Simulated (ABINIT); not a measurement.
## A GW run on Te (P3_121) in ABINIT, with inputs changed

A base run on Te (P3_121), then changed inputs.

Method: PBE and many-body steps on it, plane waves, in ABINIT 10.8.3.

### 1. Starting point

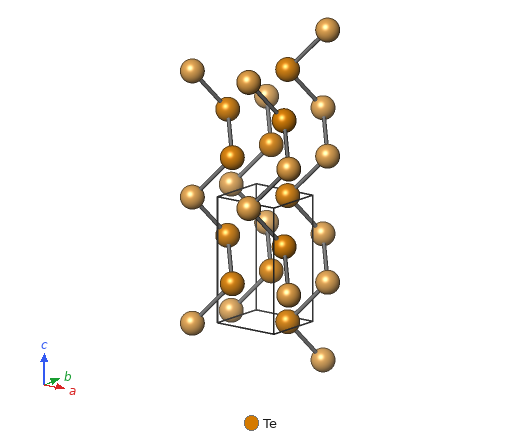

Start, viewed slightly off an axis; tellurium orange. 1×1×2 cells are drawn. Some periodic images of atoms are drawn too.

The cell and positions come from the Crystallography Open Database and are kept as given unless a step says otherwise. Spin-orbit coupling is left out unless a step names it.

### 2. Screening, 3×3×2 mesh, 99 bands, screening to 108.8 eV

This step: ABINIT 10.8.3; RPA screening on PBE, plane waves, norm-conserving pseudopotentials.

The RPA dielectric matrix is built and inverted for each q.

run.abi reads:

```
acell 3*1.0 Angstrom
rprim 
  4.457199999972 0.000000000006 0.000000000000
  -2.228599999992 3.860048429721 0.000000000000
  0.000000000000 0.000000000000 5.929000000000
ntypat 1
znucl 52
natom 3
typat 1 1 1
xred 
  0.263300000000 0.000000000000 0.333333333333
  0.000000000000 0.263300000000 0.666666666667
  0.736700000000 0.736700000000 -0.000000000000
pp_dirpath "pseudos"
pseudos "Te.upf"
ecut 39
ngkpt 3 3 2
nshiftk 1
shiftk 0 0 0
kptopt 1
chksymbreak 0
istwfk *1
occopt 1
irdwfk 1
optdriver 3
nband 99
ecuteps 4
inclvkb 2
awtr 1
symchi 1
indata_prefix "in"
outdata_prefix "out"
tmpdata_prefix "tmp"
```

Command:

```console
$ OMP_NUM_THREADS=1 mpirun -n 4 abinit run.abi > log
```

Output:

```text
.Version 10.8.3 of ABINIT. v10.8.2 released Aug 2026.

 Symmetries : space group P3_1 2 1 (#152); Bravais hP (primitive hexag.)
[... echo of the input left out ...]
== DATASET  1 ==================================================================
-   mpi_nproc: 4, omp_nthreads: 1 (-1 if OMP is not activated)

--- !DatasetInfo
iteration_state: {dtset: 1, }
dimensions: {natom: 3, nkpt: 6, mband: 99, nsppol: 1, nspinor: 1, nspden: 1, mpw: 8029, }
cutoff_energies: {ecut:  39.0, pawecutdg:  -1.0, }
electrons: {nelect:   7.20000000E+01, charge:   0.00000000E+00, occopt:   1.00000000E+00, tsmear:   1.00000000E-02, }

 SCREENING: Calculation of the susceptibility and dielectric matrices

 Based on a program developped by R.W. Godby, V. Olevano, G. Onida, and L. Reining.
 Incorporated in ABINIT by V. Olevano, G.-M. Rignanese, and M. Torrent.
.Using double precision arithmetic ; gwpc =  8

[... cell and pseudopotentials left out ...]
--------------------------------------------------------------------------------

 ==== K-mesh for the wavefunctions ====
 Number of points in the irreducible wedge :     6
[... list of points left out ...]
 Together with  6 symmetry operations and time-reversal symmetry
 yields    18 points in the full Brillouin Zone.

 ==== Q-mesh for the screening function ====
 Number of points in the irreducible wedge :     6
[... list of points left out ...]
 Together with  6 symmetry operations and time-reversal symmetry
 yields    18 points in the full Brillouin Zone.

 setmesh: FFT mesh size selected  =    27x   27x   45
          total number of points  =        32805

 vcoul_init : cutoff-mode = AUXILIARY_FUNCTION
 q-points for optical limit:   1
     1)      0.000010    0.000020    0.000030

- screening: taking advantage of time-reversal symmetry
- Maximum band index for partially occupied states nbvw = 36
- Remaining bands to be divided among processors   nbcw = 63
- Number of bands treated by each node ~15

 Number of electrons calculated from density =   72.0000; Expected =   72.0000
 average of density, n =  0.104592
 r_s =    1.3167
 omega_plasma =   31.1965 [eV]

 calculating chi0 at frequencies [eV] :
  1    0.000000E+00    0.000000E+00
  2    0.000000E+00    3.119646E+01

--------------------------------------------------------------------------------
  q-point number  1        q = ( 0.000000, 0.000000, 0.000000) [r.l.u.]
--------------------------------------------------------------------------------
[... chi0 elements left out ...]
 For q-point:  0.000010 0.000020 0.000030
  dielectric constant =   1.39702E+03
  dielectric constant without local fields =   1.74705E+03

  Average fulfillment of the sum rule on Im[epsilon] for q-point    1 :     40.38  [%]
[... wings left out ...]
  q-point number  2        q = ( 0.333333, 0.000000, 0.000000) [r.l.u.]
--------------------------------------------------------------------------------
[... chi0 elements left out ...]
  Average fulfillment of the sum rule on Im[epsilon] for q-point    2 :     46.56  [%]

 [... 4 further q-points ...]
```

Run time: 22 s. Hardware: 4 MPI ranks of AMD EPYC 9R45, shared host; peak memory 1.2 GiB; 86 s of CPU time.

Numbers from this step:

| Quantity | Value |
| --- | --- |
| ε∞ with local fields, on this mesh, along the program's q direction | 1397 |
| the same without local fields | 1747 |
| plasma frequency | 31.20 eV |
| plane waves in the screening matrix | 263 |

Local fields lower ε∞ by 20 %. The value itself is an artefact of the mesh, where one narrow direct gap carries too much weight.

### 3. Base

The self-energy is evaluated for the states that the input lists, and the levels follow from it, in one-shot runs by the linearised quasiparticle equation.

This step: G0W0 on PBE, plane waves, norm-conserving pseudopotentials.

Edit run.abi of step 2 so:

```diff
@@ -24,8 +24,17 @@
 irdwfk 1
-optdriver 3
+optdriver 4
 nband 99
+gwcalctyp 0
+ecutsigx 39
+symsigma 1
+nkptgw 2
+kptgw 
+  0.3333333333 0.3333333333 0.5000000000
+  0.0000000000 0.0000000000 0.0000000000
+bdgw 
+  35 39
+  34 38
 ecuteps 4
-inclvkb 2
-awtr 1
-symchi 1
+irdscr 1
+ppmodel 1
 indata_prefix "in"
```

Output:

```text
.Version 10.8.3 of ABINIT. v10.8.2 released Aug 2026.

 Symmetries : space group P3_1 2 1 (#152); Bravais hP (primitive hexag.)
[... echo of the input left out ...]
== DATASET  1 ==================================================================
-   mpi_nproc: 4, omp_nthreads: 1 (-1 if OMP is not activated)

--- !DatasetInfo
iteration_state: {dtset: 1, }
dimensions: {natom: 3, nkpt: 6, mband: 99, nsppol: 1, nspinor: 1, nspden: 1, mpw: 8029, }
cutoff_energies: {ecut:  39.0, pawecutdg:  -1.0, }
electrons: {nelect:   7.20000000E+01, charge:   0.00000000E+00, occopt:   1.00000000E+00, tsmear:   1.00000000E-02, }

 SIGMA: Calculation of the GW corrections

 Based on a program developped by R.W. Godby, V. Olevano, G. Onida, and L. Reining.
 Incorporated in ABINIT by V. Olevano, G.-M. Rignanese, and M. Torrent.
.Using double precision arithmetic ; gwpc =  8

[... cell and pseudopotentials left out ...]
--------------------------------------------------------------------------------

 ==== K-mesh for the wavefunctions ====
 Number of points in the irreducible wedge :     6
[... list of points left out ...]
 Together with  6 symmetry operations and time-reversal symmetry
 yields    18 points in the full Brillouin Zone.

 ==== Q-mesh for screening function ====
 Number of points in the irreducible wedge :     6
[... list of points left out ...]
 Together with  6 symmetry operations and time-reversal symmetry
 yields    18 points in the full Brillouin Zone.

 vcoul_init : cutoff-mode = AUXILIARY_FUNCTION
 q-points for optical limit:   1
     1)      0.000010    0.000020    0.000030
 setmesh: FFT mesh size selected  =    45x   45x   72
          total number of points  =       145800

 Number of electrons calculated from density =   72.0000; Expected =   72.0000
 average of density, n =  0.104592
 r_s =    1.3167
 omega_plasma =   31.1965 [eV]

 === KS Band Gaps ===
  >>>> For spin  1
   Minimum direct gap =   0.1818 [eV], located at k-point      :   0.3333  0.3333  0.5000
   Fundamental gap    =   0.1818 [eV], Top of valence bands at :   0.3333  0.3333  0.5000
                                       Bottom of conduction at :   0.3333  0.3333  0.5000
 SIGMA fundamental parameters:
 PLASMON POLE MODEL  1
 number of plane-waves for SigmaX                 8029
 number of plane-waves for SigmaC and W            263
 number of plane-waves for wavefunctions          8029
 number of bands                                    99
 number of independent spin polarizations            1
 number of spinorial components                      1
 number of k-points in IBZ                           6
 number of q-points in IBZ                           6
 number of symmetry operations                       6
 number of k-points in BZ                           18
 number of q-points in BZ                           18
 number of frequencies for dSigma/dE                 9
 frequency step for dSigma/dE [eV]                0.25
 number of omega for Sigma on real axis              0
 max omega for Sigma on real axis  [eV]           0.00
 zcut for avoiding poles [eV]                     0.10

 EPSILON^-1 parameters (SCR file):
 dimension of the eps^-1 matrix on file            263
 dimension of the eps^-1 matrix used               263
 number of plane-waves for wavefunctions          8029
 number of bands                                    99
 number of q-points in IBZ                           6
 number of frequencies                               2
 number of real frequencies                          1
 number of imag frequencies                          1

 matrix elements of self-energy operator (all in [eV])

 Perturbative Calculation

--- !SelfEnergy_ee
iteration_state: {dtset: 1, }
kpoint     : [   0.333,    0.333,    0.500, ]
spin       : 1
KS_gap     :    0.182
QP_gap     :    0.427
Delta_QP_KS:    0.245
data: !SigmaeeData |
     Band     E0 <VxcDFT>   SigX SigC(E0)      Z dSigC/dE  Sig(E)    E-E0       E
       35   6.789 -13.358 -14.464   1.417   0.792  -0.263 -13.111   0.247   7.035
       36   6.789 -13.358 -14.464   1.417   0.792  -0.263 -13.111   0.247   7.035
       37   6.970 -12.734  -9.278  -2.837   0.794  -0.260 -12.243   0.492   7.462
       38   8.255 -12.751  -9.028  -3.075   0.793  -0.262 -12.237   0.514   8.769
       39   8.255 -12.751  -9.028  -3.075   0.793  -0.262 -12.237   0.514   8.769

--- !SelfEnergy_ee
iteration_state: {dtset: 1, }
kpoint     : [   0.000,    0.000,    0.000, ]
spin       : 1
KS_gap     :    1.788
QP_gap     :    2.221
Delta_QP_KS:    0.434
data: !SigmaeeData |
     Band     E0 <VxcDFT>   SigX SigC(E0)      Z dSigC/dE  Sig(E)    E-E0       E
       34   5.149 -12.231 -14.293   2.133   0.783  -0.277 -12.175   0.056   5.206
       35   5.149 -12.231 -14.293   2.133   0.783  -0.277 -12.175   0.056   5.206
       36   6.054 -12.584 -14.420   1.965   0.786  -0.272 -12.483   0.101   6.154
       37   7.841 -13.079  -9.444  -2.958   0.789  -0.267 -12.544   0.534   8.376
       38   7.841 -13.079  -9.444  -2.958   0.789  -0.267 -12.544   0.535   8.376

== END DATASET(S) ==============================================================
================================================================================

 -outvars: echo values of variables after computation  --------
           etotal      0.0000000000E+00
            nband          99
             nkpt           6
          spgroup         152
 [... the other variables as echoed above ...]

 Calculation completed.
```

It took 6.5 s on 4 MPI ranks; peak memory 0.99 GiB.

This step gave:

```
G0W0 gap on the points computed              : 0.4270 eV
starting gap on the mesh                     : 0.1818 eV
k of the valence top                         : 0.3333, 0.3333, 0.5
k of the conduction bottom                   : 0.3333, 0.3333, 0.5
Z at the valence top                         : 0.792
Z at the conduction bottom                   : 0.794
least direct G0W0 gap on the computed points : 0.4270 eV
```

The gap on the mesh goes from 0.18 eV to 0.43 eV, a correction of +0.25 eV.

### 4. Exchange cutoff

Edit run.abi of step 3 so:

```diff
@@ -27,3 +27,3 @@
 gwcalctyp 0
-ecutsigx 39
+ecutsigx 5.8
 symsigma 1
```

Output:

```text
.Version 10.8.3 of ABINIT. v10.8.2 released Aug 2026.

 Symmetries : space group P3_1 2 1 (#152); Bravais hP (primitive hexag.)
[... echo of the input left out ...]
== DATASET  1 ==================================================================
-   mpi_nproc: 4, omp_nthreads: 1 (-1 if OMP is not activated)

--- !DatasetInfo
iteration_state: {dtset: 1, }
dimensions: {natom: 3, nkpt: 6, mband: 99, nsppol: 1, nspinor: 1, nspden: 1, mpw: 8029, }
cutoff_energies: {ecut:  39.0, pawecutdg:  -1.0, }
electrons: {nelect:   7.20000000E+01, charge:   0.00000000E+00, occopt:   1.00000000E+00, tsmear:   1.00000000E-02, }

 SIGMA: Calculation of the GW corrections

 Based on a program developped by R.W. Godby, V. Olevano, G. Onida, and L. Reining.
 Incorporated in ABINIT by V. Olevano, G.-M. Rignanese, and M. Torrent.
.Using double precision arithmetic ; gwpc =  8

[... cell and pseudopotentials left out ...]
--------------------------------------------------------------------------------

 ==== K-mesh for the wavefunctions ====
 Number of points in the irreducible wedge :     6
[... list of points left out ...]
 Together with  6 symmetry operations and time-reversal symmetry
 yields    18 points in the full Brillouin Zone.

 ==== Q-mesh for screening function ====
 Number of points in the irreducible wedge :     6
[... list of points left out ...]
 Together with  6 symmetry operations and time-reversal symmetry
 yields    18 points in the full Brillouin Zone.

 vcoul_init : cutoff-mode = AUXILIARY_FUNCTION
 q-points for optical limit:   1
     1)      0.000010    0.000020    0.000030
 setmesh: FFT mesh size selected  =    30x   30x   45
          total number of points  =        40500

 Number of electrons calculated from density =   72.0000; Expected =   72.0000
[...]
number of omega for Sigma on real axis              0
 max omega for Sigma on real axis  [eV]           0.00
 zcut for avoiding poles [eV]                     0.10

 EPSILON^-1 parameters (SCR file):
 dimension of the eps^-1 matrix on file            263
 dimension of the eps^-1 matrix used               263
 number of plane-waves for wavefunctions          8029
 number of bands                                    99
 number of q-points in IBZ                           6
 number of frequencies                               2
 number of real frequencies                          1
 number of imag frequencies                          1

 matrix elements of self-energy operator (all in [eV])

 Perturbative Calculation

--- !SelfEnergy_ee
iteration_state: {dtset: 1, }
kpoint     : [   0.333,    0.333,    0.500, ]
spin       : 1
KS_gap     :    0.182
QP_gap     :    0.397
Delta_QP_KS:    0.215
data: !SigmaeeData |
     Band     E0 <VxcDFT>   SigX SigC(E0)      Z dSigC/dE  Sig(E)    E-E0       E
       35   6.789 -13.358 -13.309   1.417   0.792  -0.263 -12.197   1.161   7.949
       36   6.789 -13.358 -13.309   1.417   0.792  -0.263 -12.197   1.161   7.949
       37   6.970 -12.734  -8.163  -2.837   0.794  -0.260 -11.358   1.376   8.347
[...]
--- !SelfEnergy_ee
iteration_state: {dtset: 1, }
kpoint     : [   0.000,    0.000,    0.000, ]
spin       : 1
KS_gap     :    1.788
QP_gap     :    2.364
Delta_QP_KS:    0.576
data: !SigmaeeData |
     Band     E0 <VxcDFT>   SigX SigC(E0)      Z dSigC/dE  Sig(E)    E-E0       E
[...]
37   7.841 -13.079  -8.309  -2.958   0.789  -0.267 -11.648   1.431   9.272
       38   7.841 -13.079  -8.309  -2.958   0.789  -0.267 -11.648   1.431   9.272

== END DATASET(S) ==============================================================
================================================================================

 -outvars: echo values of variables after computation  --------
           etotal      0.0000000000E+00
            nband          99
             nkpt           6
          spgroup         152
 [... the other variables as echoed above ...]

 Calculation completed.
```

It took 5.9 s on 4 MPI ranks; peak memory 0.98 GiB; 23 s of CPU time.

This step gave:

```
G0W0 gap on the points computed              : 0.3980 eV
starting gap on the mesh                     : 0.1818 eV
k of the valence top                         : 0.3333, 0.3333, 0.5
k of the conduction bottom                   : 0.3333, 0.3333, 0.5
Z at the valence top                         : 0.792
Z at the conduction bottom                   : 0.794
least direct G0W0 gap on the computed points : 0.3980 eV
```

### 5. Scissors in G

Edit run.abi of step 4 so:

```diff
@@ -27,3 +27,3 @@
 gwcalctyp 0
-ecutsigx 5.8
+ecutsigx 39
 symsigma 1
@@ -39,2 +39,3 @@
 ppmodel 1
+mbpt_sciss 0.5 eV
 indata_prefix "in"
```

Output:

```text
.Version 10.8.3 of ABINIT. v10.8.2 released Aug 2026.

 Symmetries : space group P3_1 2 1 (#152); Bravais hP (primitive hexag.)
[... echo of the input left out ...]
== DATASET  1 ==================================================================
-   mpi_nproc: 4, omp_nthreads: 1 (-1 if OMP is not activated)

--- !DatasetInfo
iteration_state: {dtset: 1, }
dimensions: {natom: 3, nkpt: 6, mband: 99, nsppol: 1, nspinor: 1, nspden: 1, mpw: 8029, }
cutoff_energies: {ecut:  39.0, pawecutdg:  -1.0, }
electrons: {nelect:   7.20000000E+01, charge:   0.00000000E+00, occopt:   1.00000000E+00, tsmear:   1.00000000E-02, }

 SIGMA: Calculation of the GW corrections

 Based on a program developped by R.W. Godby, V. Olevano, G. Onida, and L. Reining.
 Incorporated in ABINIT by V. Olevano, G.-M. Rignanese, and M. Torrent.
.Using double precision arithmetic ; gwpc =  8

[... cell and pseudopotentials left out ...]
--------------------------------------------------------------------------------

 ==== K-mesh for the wavefunctions ====
 Number of points in the irreducible wedge :     6
[... list of points left out ...]
 Together with  6 symmetry operations and time-reversal symmetry
 yields    18 points in the full Brillouin Zone.

 ==== Q-mesh for screening function ====
 Number of points in the irreducible wedge :     6
[... list of points left out ...]
 Together with  6 symmetry operations and time-reversal symmetry
 yields    18 points in the full Brillouin Zone.

 vcoul_init : cutoff-mode = AUXILIARY_FUNCTION
 q-points for optical limit:   1
     1)      0.000010    0.000020    0.000030
 setmesh: FFT mesh size selected  =    45x   45x   72
          total number of points  =       145800

 Number of electrons calculated from density =   72.0000; Expected =   72.0000
[...]
max omega for Sigma on real axis  [eV]           0.00
 zcut for avoiding poles [eV]                     0.10
 scissor energy [eV]                              0.50

 EPSILON^-1 parameters (SCR file):
 dimension of the eps^-1 matrix on file            263
 dimension of the eps^-1 matrix used               263
 number of plane-waves for wavefunctions          8029
 number of bands                                    99
 number of q-points in IBZ                           6
 number of frequencies                               2
 number of real frequencies                          1
 number of imag frequencies                          1

 matrix elements of self-energy operator (all in [eV])

 Perturbative Calculation

--- !SelfEnergy_ee
iteration_state: {dtset: 1, }
kpoint     : [   0.333,    0.333,    0.500, ]
spin       : 1
KS_gap     :    0.182
QP_gap     :    0.471
Delta_QP_KS:    0.289
data: !SigmaeeData |
     Band     E0 <VxcDFT>   SigX SigC(E0)      Z dSigC/dE  Sig(E)    E-E0       E
       35   6.789 -13.358 -14.464   1.458   0.794  -0.260 -13.078   0.280   7.068
       36   6.789 -13.358 -14.464   1.458   0.794  -0.260 -13.078   0.280   7.068
       37   6.970 -12.734  -9.278  -2.870   0.795  -0.257 -12.165   0.569   7.539
[...]
--- !SelfEnergy_ee
iteration_state: {dtset: 1, }
kpoint     : [   0.000,    0.000,    0.000, ]
spin       : 1
KS_gap     :    1.788
QP_gap     :    2.274
Delta_QP_KS:    0.486
data: !SigmaeeData |
     Band     E0 <VxcDFT>   SigX SigC(E0)      Z dSigC/dE  Sig(E)    E-E0       E
[...]
37   7.841 -13.079  -9.444  -2.990   0.791  -0.264 -12.464   0.614   8.456
       38   7.841 -13.079  -9.444  -2.990   0.791  -0.264 -12.464   0.615   8.456

== END DATASET(S) ==============================================================
================================================================================

 -outvars: echo values of variables after computation  --------
           etotal      0.0000000000E+00
            nband          99
             nkpt           6
          spgroup         152
 [... the other variables as echoed above ...]

 Calculation completed.
```

It took 6.5 s on 4 MPI ranks; peak memory 0.99 GiB; 25 s of CPU time.

Numbers from this step:

```yaml
g0w0_gap_on_the_points_computed: 0.4710 eV
starting_gap_on_the_mesh: 0.1818 eV
k_of_the_valence_top: 0.3333, 0.3333, 0.5
k_of_the_conduction_bottom: 0.3333, 0.3333, 0.5
z_at_the_valence_top: 0.794
z_at_the_conduction_bottom: 0.795
least_direct_g0w0_gap_on_the_computed_points: 0.4710 eV
```

(Continued in part 2 of 2.)

[Paths, hosts, dates, memory and timing lines, banners, echoed tables and standing remarks are left out of the program output.]

[Logs are printed without paths, hosts, clocks, repeated set-up lines and the standing remarks that a program may print on its own settings, such as how far it seeks lower states.]

[Runs of the session that timed out or met a known fault of the program may be left out.]

[Hosts, paths, dates, database ids (printed as entryN), source tags and the programs' standing remarks are cut or masked in the printed files.]

[G0W0 gaps are taken among the corrected bands and points alone; a level outside them can change the order at an edge.]

[Where the unnamed code stands beside ABINIT at settings called matched, ABINIT's density can come from a denser mesh and the files from another edition; pairs whose starting gaps differed by over 0.03 eV were left out, so agreement reads better than it is.]
